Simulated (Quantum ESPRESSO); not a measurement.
The system is Ti (P6_3/mmc), space group P6_3/mmc.

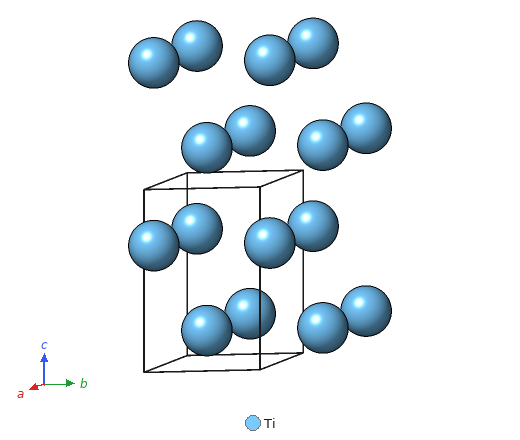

The structure (titanium blue). 2×2×2 cells are drawn.

```xyz
2
Lattice="2.9415 0.0000 0.0000 -1.4708 2.5474 0.0000 0.0000 0.0000 4.6423" Properties=species:S:1:pos:R:3 pbc="T T T"
Ti    0.0000    1.6983    1.1606
Ti    1.4708    0.8491    3.4818
```

Method: DFT PBE, scalar-relativistic, plane waves, PseudoDojo 0.4.1 norm-conserving pseudopotentials (Quantum ESPRESSO 7.5). Run with cutoff 1142.9 eV, cold occupations, smearing width 0.2721 eV, n Wannier 18, projections Ti: s;p;d, frozen window top 2.5 eV over the Fermi level, coarse k mesh 9×9×6, 3×3×2 q-mesh, 9×9×6 k-mesh, fine q mesh 8×8×4, fine mesh 16×16×8, delta width 0.15 eV, window 0.61 eV. The q mesh of ph.x (3×3×2), the k mesh and smearing of the ground state (9×9×6) and EPW's coarse k mesh (9×9×6) were not varied. Only scattering by harmonic phonons counts; impurities, grain boundaries and thermal expansion are left out, and μ* is typed.

Q: What does the calculation give for the a2F against phonon energy?

λ = 2∫α²F(ω)/ω dω weights soft modes most: the lower half of the spectrum holds 34 % of the area but 50 % of λ. The coupling constant from the curve is λ = 0.74; modes below 17.0 meV give half. Distinct peaks of the a2F stand at 14.3, 15.5, 17.0, 30.7 and 32.5 meV; the one at 14.3 meV is strongest.

The a2F has structure finer than the step of the table below, so its rows give means over 2 meV, whole bins alone (the curve runs from 0.076 to 37.7 meV). Peaks (meV: height): 10.4: 0.400, 14.3: 0.647, 15.5: 0.526, 17.0: 0.416, 24.6: 0.388, 30.7: 0.468, 32.5: 0.449.

The a2F by phonon energy; means over each step:

| phonon energy (meV) | a2F |
| --- | --- |
| 2 | 0 |
| 4 | 0.00250 |
| 6 | 0.0285 |
| 8 | 0.0104 |
| 10 | 0.197 |
| 12 | 0.161 |
| 14 | 0.423 |
| 16 | 0.370 |
| 18 | 0.225 |
| 20 | 0.186 |
| 22 | 0.260 |
| 24 | 0.285 |
| 26 | 0.286 |
| 28 | 0.283 |
| 30 | 0.340 |
| 32 | 0.373 |
| 34 | 0.108 |
| 36 | 5.4e-4 |

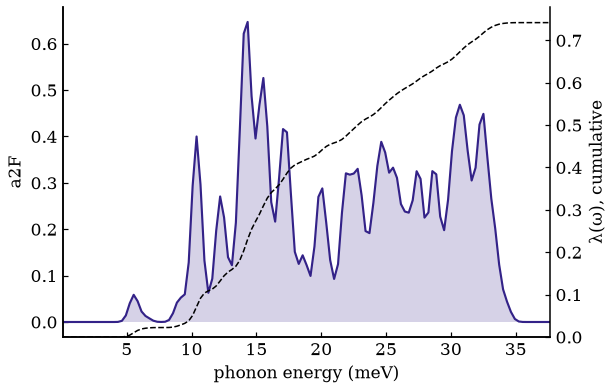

A2F against phonon energy. The dashed line is the running λ.

Wall times in the study that this comes from, which may hold more runs than are used here (PBE, Ti, 2 atoms, cutoff 1142.9 eV), all on 8 MPI ranks of Arm Neoverse V1, shared host:

| program | run | k-mesh | q-mesh | fine q-mesh | dense mesh | wall time |
| --- | --- | --- | --- | --- | --- | --- |
| Quantum ESPRESSO's pw.x | cell relaxation | 9×9×6 | – | – | – | 42 s |
| Quantum ESPRESSO's pw.x | SCF | 9×9×6 | – | – | – | 11 s |
| Quantum ESPRESSO's ph.x | phonons by linear response | 9×9×6 | 3×3×2 | – | – | 29 min |
| Quantum ESPRESSO's pw.x | bands at fixed density | – | – | – | – | 14 s |
| Quantum ESPRESSO's pw.x | states at fixed density | 9×9×6 | – | – | – | 2.5 min |
| Quantum ESPRESSO's epw.x | Wannier functions and couplings on the coarse meshes | 9×9×6 | 3×3×2 | – | – | 15 min |
| Quantum ESPRESSO's epw.x | Eliashberg function and coupling | 9×9×6 | 3×3×2 | 8×8×4 | 16×16×8 | 100 s |
| Quantum ESPRESSO's epw.x | resistivity from the Boltzmann equation | 9×9×6 | 3×3×2 | 10×10×5 | 20×20×10 | 2.3 min |
| Quantum ESPRESSO's epw.x | Eliashberg function and coupling (altered settings) | 9×9×6 | 3×3×2 | 10×10×6 | 10×10×6 | 2.4 min |
| Quantum ESPRESSO's epw.x | resistivity from the Boltzmann equation | 9×9×6 | 3×3×2 | 13×13×7 | 26×26×14 | 7.5 min |
| Quantum ESPRESSO's epw.x | resistivity from the Boltzmann equation | 9×9×6 | 3×3×2 | 16×16×9 | 32×32×18 | 20 min |

Each time is that of one step. Some steps read the files of earlier runs, which need not all be listed here.

[The logs of pw.x and epw.x are selected lines.]

[Logs are printed without paths, hosts, clocks, repeated set-up lines and the standing remarks that a program may print on its own settings, such as how far it seeks lower states.]

[Hosts, paths, dates, database ids (printed as entryN), source tags and the programs' standing remarks are cut or masked in the printed files.]
